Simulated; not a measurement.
# AlB2Ru2: what a guessed cell relaxes into, part 2 of 3

The task: take a trial cell of AlB2Ru2 to zero force and stress.

DFT PBE, scalar-relativistic, plane waves, PAW.

## (3) A loose first relaxation

File input.yaml:

```yaml
crystal:
  lattice:
    - [-1.78683476, 1.78683476, 4.47394553]
    - [1.78683476, -1.78683476, 4.47394553]
    - [1.78683476, 1.78683476, -4.47394553]
  atoms:
    - { symbol: Al, position: [0.0, 0.0, 0.0] }
    - { symbol: B, position: [0.62044466, 0.62044466, 0.0] }
    - { symbol: B, position: [0.37955534, 0.37955534, 0.0] }
    - { symbol: Ru, position: [0.75, 0.25, 0.5] }
    - { symbol: Ru, position: [0.25, 0.75, 0.5] }
basis:
  ecutwfc: 420
kpoints:
  mp_grid: { grid: [6, 6, 6] }
hamiltonian:
  xc: pbe
scf:
  occupations: { method: gaussian, width: 0.1 }
  lower_state_search: "off"
output:
  forces: true
  stress: true
  eigenvalues: true
relax:
  adjacent_minimum: "off"
  f_tol: 0.04
  max_steps: 70
  cell: { stress_tol: 0.4 }
```

Launch:

```sh
dft run input.yaml --threads 1 --pin off --max-ram 2560MiB --backend cpu --events-out ev --progress --plain --runs-dir out
```

The program printed:

```text
Warning: RAYON_NUM_THREADS=1 ignored (pool sized by the plan → 1); use --threads N
basis.fft_grid_basis auto: the FFT boxes are laid along the combinations [[1, 0, 1], [0, 1, 1], [0, 0, 1]] of the cell's own vectors, 3.574, 3.574 and 5.138 Å long. The dense box has 24×24×36 points. Along the cell's own vectors, as sized, it would have 36×36×36, 2.25 times as many. Of the 16 symmetry operations that the crystal satisfies within crystal.symmetry.tolerance (time reversal apart; of a slab, those that keep its plane) the dense box along the cell's own vectors carries 16, and the one as laid loses 12 of those. basis.fft_grid_basis: typed keeps the cell's own vectors: state it where this run's energies or levels are differenced outside the engine with another run's, or held beside a run that keeps those vectors.
Engine: dft, x86_64-unknown-linux-gnu
Pseudopotentials: kind: paw
Pseudopotential: Al, paw, valence charge 3, recommended cutoff 420 eV (normal), Al.paw
Pseudopotential: B, paw, valence charge 3, recommended cutoff 420 eV (normal), B.paw
Pseudopotential: Ru, paw, valence charge 16, recommended cutoff 420 eV (normal), Ru.paw
Functional definition: PBE
  parameter kappa = 0.804
  parameter beta = 0.06672455060314922
  exchange = pbe_x(kappa = kappa, mu = beta*pi^2/3)
  correlation = pbe_c(beta = beta)
Crystal: 5 atoms, lattice volume = 57.137 Å³
Basis set: ecut = 420 eV, 1087 PW (Γ), FFT grids on a1+a3, a2+a3, a3, exchange–correlation on 48×48×72 points (8 copies of the dense FFT grid, shifted against one another)
Bands: 26, of which v1, the nominal top of the filled ones, is band 21 counted from 1 (20 counted from 0)
Symmetry: 16 space group operations
Space group: I4/mmm (ITA 139), of the structure as read, at distance tolerance 3.9e-5 Å
k-points: 30 of 216
Non-local potential: Al, projectors of the file, l = 0: 2, l = 1: 2, l = 2: 1
Non-local potential: B, projectors of the file, l = 0: 2, l = 1: 2, l = 2: 1
Non-local potential: Ru, projectors of the file, l = 0: 3, l = 1: 2, l = 2: 2, l = 3: 1
PAW form: soft (Blöchl's): semilocal exchange-correlation on the pseudo side does not see the compensation charge
PAW one-centre angular grid: Al, 110 points (default); XC on 64 Gauss nodes
PAW one-centre angular grid: B, 110 points (default); XC on 64 Gauss nodes
PAW one-centre angular grid: Ru, 590 points (default); XC on 64 Gauss nodes
Initial density: superposition of atomic densities (neutral atoms: chi_scale 0, normalization atom), corrected by the library's trained network
Initial wavefunctions: pseudopotential atomic-orbital guess
Functional: x = pbe(κ = 0.804, μ = 0.2195149727645171), c = pbe(β = 0.06672455060314922)
SCF iter   1: F=—  HF=-12606.424002 eV  |F-HF|=—  |Δ(HF+E_count)|=         —  Δρ=8.01e-3  dr2=2.36e-2  ethr=1.77e-3  ⟨swp⟩=5.7  Hψ=3230  notcnv=0
preconditioner: auto → Kerker (q_TF=auto, 2.581 Å⁻¹)  [metal: Δε(μ)=0.027 eV  Ē_g=7.114 eV  σ=0.100 eV  W_gap=0.15  n_scr=14 (ndim 8)  ℏωp=24.6 eV  f_vac=0.000  D(μ)=2.62/eV (n_scr^D=32)]
SCF iter   2: F=—  HF=-12606.417919 eV  |F-HF|=—  |Δ(HF+E_count)|=   6.08e-3  Δρ=3.96e-3  dr2=6.58e-3  ethr=5.76e-5  ⟨swp⟩=1.5  Hψ=1089  notcnv=0  defer=1
SCF iter   3: F=—  HF=-12606.415542 eV  |F-HF|=—  |Δ(HF+E_count)|=   2.38e-3  Δρ=6.32e-4  dr2=2.91e-4  ethr=1.60e-5  ⟨swp⟩=2.3  Hψ=1231  notcnv=0  defer=1
SCF iter   4: F=—  HF=-12606.415454 eV  |F-HF|=—  |Δ(HF+E_count)|=   8.81e-5  Δρ=1.50e-4  dr2=1.57e-5  ethr=7.10e-7  ⟨swp⟩=2.0  Hψ=1178  notcnv=0  defer=1
SCF iter   5: F=—  HF=-12606.415485 eV  |F-HF|=—  |Δ(HF+E_count)|=   3.11e-5  Δρ=4.53e-5  dr2=1.39e-6  ethr=3.83e-8  ⟨swp⟩=2.0  Hψ=1057  notcnv=0  defer=1
SCF iter   6: F=—  HF=-12606.415485 eV  |F-HF|=—  |Δ(HF+E_count)|=   4.52e-7  Δρ=1.33e-5  dr2=1.02e-7  ethr=3.39e-9  ⟨swp⟩=2.0  Hψ=1146  notcnv=0  defer=1
SCF iter   7: F=-12606.415485 eV  HF=-12606.415485 eV  |F-HF|=1.10e-9  |Δ(HF+E_count)|=   2.00e-8  Δρ=2.53e-6  dr2=3.78e-9  ethr=2.44e-10  ⟨swp⟩=7.0  Hψ=2721  notcnv=0
SCF 1 converged in 7 iterations: F = -12606.415485 eV  dr2 = 3.78e-9
relax step   1: F+E_penalty+E_count = -12606.41548488 eV  Δ(F+E_penalty+E_count) = +0.000e0 eV  max|allowed force component| = 1.972e0 eV/Å  Δτ_max = 0.0000 Å  P = +12.099 GPa  Ω = 57.137 Å³  (7 SCF iters, dr2 threshold 1.00e-7 eV, accepted)
Crystal: 5 atoms, lattice volume = 58.079 Å³
Basis set: ecut = 420 eV, 1131 PW (Γ), FFT grids on a1+a3, a2+a3, a3, exchange–correlation on 48×48×72 points (8 copies of the dense FFT grid, shifted against one another)
Initial density: handed on by an earlier stage of this run
Initial wavefunctions: those handed on with the density
iter 1 solved again at ethr=3.02e-4 eV; its pass at ethr=3.10e-3 eV (dr2=1.24e-1 eV) is discarded
SCF iter   1: F=—  HF=-12607.177725 eV  |F-HF|=—  |Δ(HF+E_count)|=         —  Δρ=1.16e-2  dr2=1.22e-1  ethr=3.02e-4  ⟨swp⟩=1.0  Hψ=4459  notcnv=0
preconditioner: auto → Kerker (q_TF=auto, 2.574 Å⁻¹)  [metal: Δε(μ)=0.015 eV  Ē_g=6.884 eV  σ=0.100 eV  W_gap=0.08  n_scr=14 (ndim 8)  ℏωp=24.4 eV  f_vac=0.000  D(μ)=2.65/eV (n_scr^D=30)]
SCF iter   2: F=—  HF=-12607.158922 eV  |F-HF|=—  |Δ(HF+E_count)|=   1.88e-2  Δρ=6.66e-3  dr2=4.33e-2  ethr=2.99e-4  ⟨swp⟩=1.0  Hψ=780  notcnv=0
SCF iter   3: F=—  HF=-12607.147347 eV  |F-HF|=—  |Δ(HF+E_count)|=   1.16e-2  Δρ=7.56e-4  dr2=5.10e-4  ethr=1.06e-4  ⟨swp⟩=2.0  Hψ=1048  notcnv=0
SCF iter   4: F=—  HF=-12607.147218 eV  |F-HF|=—  |Δ(HF+E_count)|=   1.29e-4  Δρ=2.41e-4  dr2=9.38e-5  ethr=1.24e-6  ⟨swp⟩=2.2  Hψ=1193  notcnv=0
SCF iter   5: F=—  HF=-12607.147300 eV  |F-HF|=—  |Δ(HF+E_count)|=   8.16e-5  Δρ=9.31e-5  dr2=5.13e-6  ethr=2.29e-7  ⟨swp⟩=2.0  Hψ=1053  notcnv=0
SCF iter   6: F=-12607.147298 eV  HF=-12607.147298 eV  |F-HF|=1.40e-7  |Δ(HF+E_count)|=   1.31e-6  Δρ=1.72e-5  dr2=2.30e-7  ethr=1.22e-9  ⟨swp⟩=6.1  Hψ=3497  notcnv=0
SCF 2 converged in 6 iterations: F = -12607.147298 eV  dr2 = 2.30e-7
relax step   2: F+E_penalty+E_count = -12607.14729808 eV  Δ(F+E_penalty+E_count) = -7.318e-1 eV  max|allowed force component| = 1.364e0 eV/Å  Δτ_max = 0.0428 Å  P = +1.204 GPa  Ω = 58.079 Å³  energy of the carried Pulay correction = -8.306e-4 eV  (6 SCF iters, dr2 threshold 5.00e-7 eV, accepted)
Crystal: 5 atoms, lattice volume = 56.262 Å³
Basis set: ecut = 420 eV, 1073 PW (Γ), FFT grids on a1+a3, a2+a3, a3, exchange–correlation on 48×48×72 points (8 copies of the dense FFT grid, shifted against one another)
iter 1 solved again at ethr=1.21e-3 eV; its pass at ethr=3.10e-3 eV (dr2=4.96e-1 eV) is discarded
SCF iter   1: F=—  HF=-12607.486163 eV  |F-HF|=—  |Δ(HF+E_count)|=         —  Δρ=2.34e-2  dr2=4.94e-1  ethr=1.21e-3  ⟨swp⟩=1.0  Hψ=4533  notcnv=0
preconditioner: auto → Kerker (q_TF=auto, 2.588 Å⁻¹)  [metal: Δε(μ)=0.064 eV  Ē_g=6.955 eV  σ=0.100 eV  W_gap=0.35  n_scr=14 (ndim 8)  ℏωp=24.8 eV  f_vac=0.000  D(μ)=2.52/eV (n_scr^D=22)]
SCF iter   2: F=—  HF=-12607.412904 eV  |F-HF|=—  |Δ(HF+E_count)|=   7.33e-2  Δρ=1.30e-2  dr2=1.62e-1  ethr=1.21e-3  ⟨swp⟩=1.6  Hψ=809  notcnv=0
SCF iter   3: F=—  HF=-12607.371015 eV  |F-HF|=—  |Δ(HF+E_count)|=   4.19e-2  Δρ=1.33e-3  dr2=1.87e-3  ethr=3.95e-4  ⟨swp⟩=2.1  Hψ=1221  notcnv=0  defer=4
SCF iter   4: F=—  HF=-12607.370528 eV  |F-HF|=—  |Δ(HF+E_count)|=   4.87e-4  Δρ=4.61e-4  dr2=1.63e-4  ethr=4.55e-6  ⟨swp⟩=2.2  Hψ=1247  notcnv=0  defer=4
SCF iter   5: F=—  HF=-12607.370599 eV  |F-HF|=—  |Δ(HF+E_count)|=   7.15e-5  Δρ=9.01e-5  dr2=6.76e-6  ethr=3.97e-7  ⟨swp⟩=2.1  Hψ=1200  notcnv=0  defer=4
SCF iter   6: F=-12607.370598 eV  HF=-12607.370598 eV  |F-HF|=1.92e-7  |Δ(HF+E_count)|=   1.13e-6  Δρ=2.69e-5  dr2=4.21e-7  ethr=1.22e-9  ⟨swp⟩=7.2  Hψ=3399  notcnv=0
SCF 3 converged in 6 iterations: F = -12607.370598 eV  dr2 = 4.21e-7
relax step   3: F+E_penalty+E_count = -12607.37059800 eV  Δ(F+E_penalty+E_count) = -2.233e-1 eV  max|allowed force component| = 3.180e-1 eV/Å  Δτ_max = 0.0888 Å  P = +4.763 GPa  Ω = 56.262 Å³  energy of the carried Pulay correction = +7.843e-4 eV  (6 SCF iters, dr2 threshold 5.00e-7 eV, accepted)
Crystal: 5 atoms, lattice volume = 57.595 Å³
Basis set: ecut = 420 eV, 1121 PW (Γ), FFT grids on a1+a3, a2+a3, a3, exchange–correlation on 48×48×72 points (8 copies of the dense FFT grid, shifted against one another)
iter 1 solved again at ethr=1.03e-4 eV; its pass at ethr=3.10e-3 eV (dr2=4.24e-2 eV) is discarded
SCF iter   1: F=—  HF=-12607.398445 eV  |F-HF|=—  |Δ(HF+E_count)|=         —  Δρ=6.48e-3  dr2=4.42e-2  ethr=1.03e-4  ⟨swp⟩=1.0  Hψ=3789  notcnv=0
preconditioner: auto → Kerker (q_TF=auto, 2.578 Å⁻¹)  [metal: Δε(μ)=0.037 eV  Ē_g=6.824 eV  σ=0.100 eV  W_gap=0.21  n_scr=14 (ndim 8)  ℏωp=24.5 eV  f_vac=0.000  D(μ)=2.66/eV (n_scr^D=30)]
SCF iter   2: F=—  HF=-12607.392523 eV  |F-HF|=—  |Δ(HF+E_count)|=   5.92e-3  Δρ=3.38e-3  dr2=1.30e-2  ethr=1.03e-4  ⟨swp⟩=1.0  Hψ=780  notcnv=0
SCF iter   3: F=—  HF=-12607.389794 eV  |F-HF|=—  |Δ(HF+E_count)|=   2.73e-3  Δρ=4.52e-4  dr2=1.88e-4  ethr=3.17e-5  ⟨swp⟩=2.0  Hψ=992  notcnv=0
SCF iter   4: F=—  HF=-12607.389877 eV  |F-HF|=—  |Δ(HF+E_count)|=   8.35e-5  Δρ=1.12e-4  dr2=5.14e-6  ethr=4.59e-7  ⟨swp⟩=2.0  Hψ=1151  notcnv=0
iter 5 did not close the SCF: its close was put off for the readings that it lacked (scf_convergence_deferred on its scf_iter line)
SCF iter   5: F=-12607.389876 eV  HF=-12607.389876 eV  |F-HF|=2.41e-7  |Δ(HF+E_count)|=   9.24e-7  Δρ=2.60e-5  dr2=3.98e-7  ethr=1.25e-8  ⟨swp⟩=2.4  Hψ=1266  notcnv=0
SCF iter   6: F=-12607.389876 eV  HF=-12607.389876 eV  |F-HF|=1.99e-8  |Δ(HF+E_count)|=   7.42e-8  Δρ=7.30e-6  dr2=3.14e-8  ethr=9.70e-10  ⟨swp⟩=2.5  Hψ=2662  notcnv=0
the search or the solves at the SCF's close seem to have found levels that the self-consistency loop had missed (the run counts 1). By its estimate they hold under 1e-12 electrons; where the run keeps them, the occupations were computed again with them
SCF 4 converged in 6 iterations: F = -12607.389876 eV  dr2 = 3.14e-8
relax step   4: F+E_penalty+E_count = -12607.38987603 eV  Δ(F+E_penalty+E_count) = -1.928e-2 eV  max|allowed force component| = 3.334e-2 eV/Å  Δτ_max = 0.0148 Å  P = -0.793 GPa  Ω = 57.595 Å³  energy of the carried Pulay correction = -4.055e-4 eV  (6 SCF iters, dr2 threshold 5.00e-7 eV, accepted)
Crystal: 5 atoms, lattice volume = 57.384 Å³
Basis set: ecut = 420 eV, 1105 PW (Γ), FFT grids on a1+a3, a2+a3, a3, exchange–correlation on 48×48×72 points (8 copies of the dense FFT grid, shifted against one another)
iter 1 solved again at ethr=1.13e-6 eV; its pass at ethr=3.10e-3 eV (dr2=4.63e-4 eV) is discarded
SCF iter   1: F=—  HF=-12607.390529 eV  |F-HF|=—  |Δ(HF+E_count)|=         —  Δρ=7.23e-4  dr2=4.69e-4  ethr=1.13e-6  ⟨swp⟩=2.8  Hψ=3609  notcnv=0
preconditioner: auto → Kerker (q_TF=auto, 2.580 Å⁻¹)  [metal: Δε(μ)=0.037 eV  Ē_g=6.850 eV  σ=0.100 eV  W_gap=0.20  n_scr=14 (ndim 8)  ℏωp=24.5 eV  f_vac=0.000  D(μ)=2.72/eV (n_scr^D=30)]
SCF iter   2: F=—  HF=-12607.390584 eV  |F-HF|=—  |Δ(HF+E_count)|=   5.56e-5  Δρ=3.70e-4  dr2=1.25e-4  ethr=1.13e-6  ⟨swp⟩=1.0  Hψ=780  notcnv=0
SCF iter   3: F=—  HF=-12607.390557 eV  |F-HF|=—  |Δ(HF+E_count)|=   2.77e-5  Δρ=5.29e-5  dr2=2.49e-6  ethr=3.05e-7  ⟨swp⟩=2.0  Hψ=1035  notcnv=0
iter 4 did not close the SCF: its close was put off for the readings that it lacked (scf_convergence_deferred on its scf_iter line)
SCF iter   4: F=-12607.390556 eV  HF=-12607.390556 eV  |F-HF|=5.04e-8  |Δ(HF+E_count)|=   6.70e-7  Δρ=1.02e-5  dr2=8.37e-8  ethr=6.07e-9  ⟨swp⟩=2.0  Hψ=1098  notcnv=0
iter 5 did not close the SCF: its close was put off for the readings that it lacked (scf_convergence_deferred on its scf_iter line)
SCF iter   5: F=-12607.390556 eV  HF=-12607.390556 eV  |F-HF|=2.51e-9  |Δ(HF+E_count)|=   2.25e-8  Δρ=2.16e-6  dr2=4.09e-9  ethr=2.04e-10  ⟨swp⟩=2.3  Hψ=1067  notcnv=0
SCF iter   6: F=-12607.390556 eV  HF=-12607.390556 eV  |F-HF|=2.96e-10  |Δ(HF+E_count)|=   1.43e-9  Δρ=6.15e-7  dr2=3.52e-10  ethr=9.97e-12  ⟨swp⟩=1.5  Hψ=2130  notcnv=0
SCF 5 converged in 6 iterations: F = -12607.390556 eV  dr2 = 3.52e-10
relax step   5: F+E_penalty+E_count = -12607.39055592 eV  Δ(F+E_penalty+E_count) = -6.799e-4 eV  max|allowed force component| = 1.605e-2 eV/Å  Δτ_max = 0.0016 Å  P = +0.087 GPa  Ω = 57.384 Å³  energy of the carried Pulay correction = -2.192e-4 eV  (6 SCF iters, dr2 threshold 5.00e-7 eV, accepted)
Basis set: ecut = 420 eV, 1105 PW (Γ), FFT grids on a1+a3, a2+a3, a3, exchange–correlation on 54×54×72 points (8 copies of the dense FFT grid, shifted against one another)
Initial wavefunctions: pseudopotential atomic-orbital guess (no wavefunctions were taken with the density)
iter 1 solved again at ethr=7.11e-8 eV; its pass at ethr=3.10e-3 eV (dr2=2.92e-5 eV) is discarded
SCF iter   1: F=—  HF=-12607.393135 eV  |F-HF|=—  |Δ(HF+E_count)|=         —  Δρ=4.15e-4  dr2=7.08e-6  ethr=7.11e-8  ⟨swp⟩=3.0  Hψ=5269  notcnv=0
preconditioner: auto → Kerker (q_TF=auto, 2.580 Å⁻¹)  [metal: Δε(μ)=0.037 eV  Ē_g=6.849 eV  σ=0.100 eV  W_gap=0.20  n_scr=14 (ndim 8)  ℏωp=24.5 eV  f_vac=0.000  D(μ)=2.71/eV (n_scr^D=30)]
SCF iter   2: F=—  HF=-12607.393196 eV  |F-HF|=—  |Δ(HF+E_count)|=   6.14e-5  Δρ=2.10e-4  dr2=1.64e-6  ethr=1.73e-8  ⟨swp⟩=1.0  Hψ=780  notcnv=0
SCF iter   3: F=—  HF=-12607.393224 eV  |F-HF|=—  |Δ(HF+E_count)|=   2.80e-5  Δρ=1.48e-5  dr2=2.23e-8  ethr=4.00e-9  ⟨swp⟩=2.0  Hψ=1131  notcnv=0
iter 4 did not close the SCF: its close was put off for the readings that it lacked (scf_convergence_deferred on its scf_iter line)
SCF iter   4: F=-12607.393224 eV  HF=-12607.393224 eV  |F-HF|=1.82e-12  |Δ(HF+E_count)|=   8.35e-8  Δρ=1.59e-6  dr2=4.75e-10  ethr=5.45e-11  ⟨swp⟩=2.0  Hψ=1228  notcnv=0
iter 5 did not close the SCF: its close was put off for the readings that it lacked (scf_convergence_deferred on its scf_iter line)
SCF iter   5: F=-12607.393224 eV  HF=-12607.393224 eV  |F-HF|=1.64e-11  |Δ(HF+E_count)|=  9.46e-11  Δρ=2.38e-7  dr2=4.01e-11  ethr=1.16e-12  ⟨swp⟩=2.6  Hψ=1399  notcnv=0
SCF iter   6: F=-12607.393224 eV  HF=-12607.393224 eV  |F-HF|=1.82e-12  |Δ(HF+E_count)|=  7.28e-12  Δρ=6.12e-8  dr2=4.84e-12  ethr=1.00e-12  ⟨swp⟩=2.0  Hψ=1809  notcnv=0
SCF 6 converged in 6 iterations: F = -12607.393224 eV  dr2 = 4.84e-12
relax step   6: F+E_penalty+E_count = -12607.39322405 eV  Δ(F+E_penalty+E_count) = -2.668e-3 eV  max|allowed force component| = 1.459e-2 eV/Å  Δτ_max = 0.0000 Å  P = +0.117 GPa  Ω = 57.384 Å³  stress off target by 1.45e-1 GPa  SCF on the basis re-selected at this cell (its energy is not comparable with the rows above)  (6 SCF iters)
basis re-selected at this cell: Δ(F+E_penalty+E_count) = -2.668e-3 eV, ΔP = +0.031 GPa vs the last step (what re-selecting the basis moved, of the pressure what is left beyond the Pulay correction that the steps carried, after the strain that the cell walked since its last selection, with what the two solves' SCF thresholds leave and, on support functions, any second-order correction that the steps lacked; it is no measure of the basis error at this ecutwfc). The dense FFT grid was sized anew with the basis: this SCF ran on 27×27×36 points, the steps before it on 24×24×36, so part of this shift can come from that change (see relax.cell in the input reference). This SCF's stress stands 1.45e-1 GPa from its target on what of the cell is left free (relax.cell.stress_tol is 4.00e-1 GPa) and its largest allowed force component is 1.46e-2 eV/Å (relax.f_tol is 4.00e-2 eV/Å): within both
SCF converged after 6 iterations
Free energy (F): -12607.393224 eV
Harris-Foulkes:  -12607.393224 eV  (|F-HF|=1.82e-12)
Internal energy: -12607.379699 eV  (E = F + TS)
E sigma→0 (E₀):  -12607.386461 eV
Entropy (-TS):   -0.013525 eV (-2.705 meV/atom)
Fermi energy:    15.490915 eV
--- Per-component energies (eV) ---
  E_band       = -255.378453
  E_kinetic    = 1150.787777
  E_local      = -4005.296137  (includes V_loc(G=0)·N_el)
  E_nonlocal   = 720.822458
  E_hartree    = 1458.502750
  E_xc         = -486.158056
  E_vxc        = -585.249875  (∫ρ·V_xc dr)
  E_paw        = -7546.589967  (= ΣΔE_a)
  E_vpaw       = -453.447650  (= ΣTr[D̂ρ^β])
  E_aug_tail   = -0.000405  (compensation charges beyond the density's cutoff)
  E_ewald      = -3899.448120
  E_smearing   = -0.013525  (= −TS)
  E_closure    = -0.000000  (closes the sum)
  Σ components = -12607.393224   (vs F -12607.393224, Δ=0.00e0)
--- Forces (eV/Å), atoms counted from 1 ---
  atom   1  Al     0.00000000     0.00000000     0.00000000
  atom   2  B      0.00000000     0.00000000    -0.01459149
  atom   3  B      0.00000000     0.00000000     0.01459149
  atom   4  Ru     0.00000000     0.00000000     0.00000000
  atom   5  Ru     0.00000000     0.00000000     0.00000000
  max |Σ_I F_I| component: 3.82e-17 eV/Å
--- Stress (GPa, compression-positive) ---
        0.145137      -0.000000       0.000000
       -0.000000       0.145137       0.000000
       -0.000000       0.000000       0.061808
  P = ⅓ Tr σ = 0.1174 GPa (1.174 kbar)
--- Band table (eV; the first three rows and the last of 30) ---
  k-point 0: bands = ["-56.8717", "-56.7348", "-27.2131", "-27.2131", "-26.7752", "-26.6555", "-26.6555", "-26.6318", "4.3770", "8.1003", "9.5889", "10.2792", "10.2792", "11.0472", "13.6169", "14.0455", "14.6102", "14.6102", "15.4736", "16.4839", "17.6565", "17.6565", "18.2304", "18.3220", "19.6040", "19.6040"]
  k-point 1: bands = ["-56.8545", "-56.7518", "-27.2354", "-27.0624", "-26.8215", "-26.7564", "-26.6507", "-26.6401", "4.9340", "8.5921", "9.4338", "10.1820", "10.6292", "11.4936", "12.4093", "14.1951", "14.6602", "15.1693", "15.5247", "15.5462", "15.6148", "17.2654", "17.4598", "18.0220", "19.3641", "19.4480"]
  k-point 2: bands = ["-56.8198", "-56.7855", "-27.2795", "-27.1449", "-26.7535", "-26.7187", "-26.6870", "-26.6105", "6.2992", "8.6027", "9.5419", "11.2292", "11.3225", "11.6423", "11.8522", "11.9489", "14.0389", "14.4725", "14.4963", "14.9572", "15.5427", "16.0339", "17.5354", "17.6735", "19.3872", "19.6094"]
  k-point 29: bands = ["-56.8716", "-56.7349", "-27.2137", "-27.2137", "-26.7827", "-26.6553", "-26.6553", "-26.6273", "5.9880", "6.8243", "8.3432", "11.1072", "11.5286", "11.5286", "13.1045", "13.1045", "13.1943", "14.0071", "15.3479", "15.3490", "15.3490", "16.4914", "18.2290", "19.9465", "21.8725", "22.9086"]
--- Relaxed structure (5 steps of the walk, 5 accepted, 1 SCFs on fresh bases) ---
  F+E_penalty+E_count = -12607.39322405 eV   max|allowed force component| = 1.459e-2 eV/Å   (the final SCF, on the basis selected at the relaxed cell)
  cell:  # Å, volume = 57.3844 Å³
    - [-1.8804902157396288, 1.8804902157396288, 4.0568747966014405]
    - [1.8804902157396288, -1.8804902157396288, 4.0568747966014405]
    - [1.8804902157396288, 1.8804902157396288, -4.0568747966014405]
  atoms:
    - { symbol: Al, position: [3.101912554535387e-19, 3.1019125545353957e-19, 1.6155945319567952e-33] }
    - { symbol: B, position: [0.6075645241023275, 0.6075645241023275, -1.219534572902562e-33] }
    - { symbol: B, position: [0.3924354758976724, 0.3924354758976724, -2.0169673616926528e-33] }
    - { symbol: Ru, position: [0.7500000000000001, 0.24999999999999997, 0.5000000000000001] }
    - { symbol: Ru, position: [0.24999999999999997, 0.7500000000000001, 0.5000000000000001] }
```

It took 36 s on 1 thread of Intel Xeon at 2.50GHz (Skylake/Cascade Lake), shared host; peak memory 0.38 GiB.

The steps of the relaxation:

| step | E - E(step 1) (eV/cell) | largest force component (eV/Å) | pressure (GPa) | volume (Å³) |
| --- | --- | --- | --- | --- |
| 1 | 0.0000 | 1.9725 | 12.10 | 57.14 |
| 2 | -0.7318 | 1.3639 | 1.20 | 58.08 |
| 3 | -0.9551 | 0.3180 | 4.76 | 56.26 |
| 4 | -0.9744 | 0.0333 | -0.79 | 57.60 |
| 5 | -0.9751 | 0.0160 | 0.09 | 57.38 |
| 6 | -0.9777 | 0.0146 | 0.12 | 57.38 |

Step 1 is the start. Step 6 repeats the geometry before it on a plane-wave basis chosen anew for that cell, so its energy need not be comparable with the rows above.

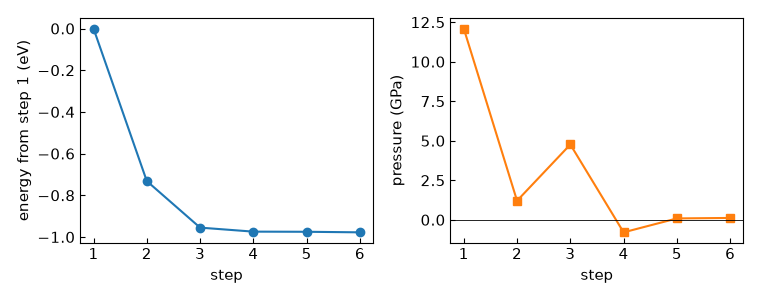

Energy and pressure along the relaxation.

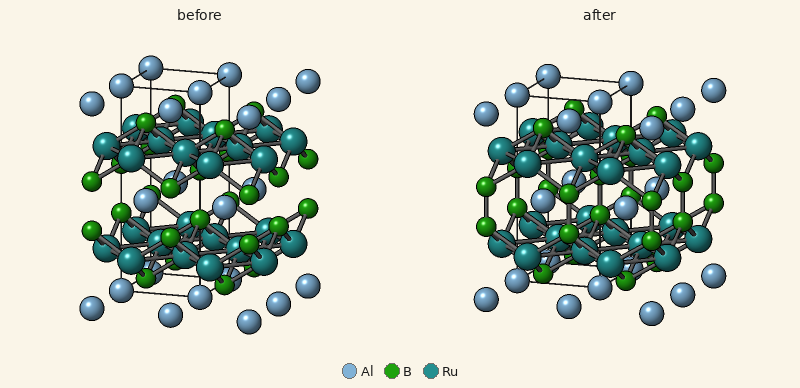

Before and after, at one scale.

Lengths and angles in the start's conventional setting:

|  | before | after | change |
| --- | --- | --- | --- |
| a (Å) | 3.574 | 3.761 | +5.2 % |
| b (Å) | 3.574 | 3.761 | +5.2 % |
| c (Å) | 8.948 | 8.114 | -9.3 % |
| volume (Å³/atom) | 11.43 | 11.48 | +0.4 % |
| shortest distance (Å) | 2.130 | 1.746 | -18.0 % |
| space group (0.01 Å) | I4/mmm | I4/mmm | same |

The run keeps the 16 symmetry operations of the start, so it could not have lowered the symmetry.

(Continued in part 3 of 3.)
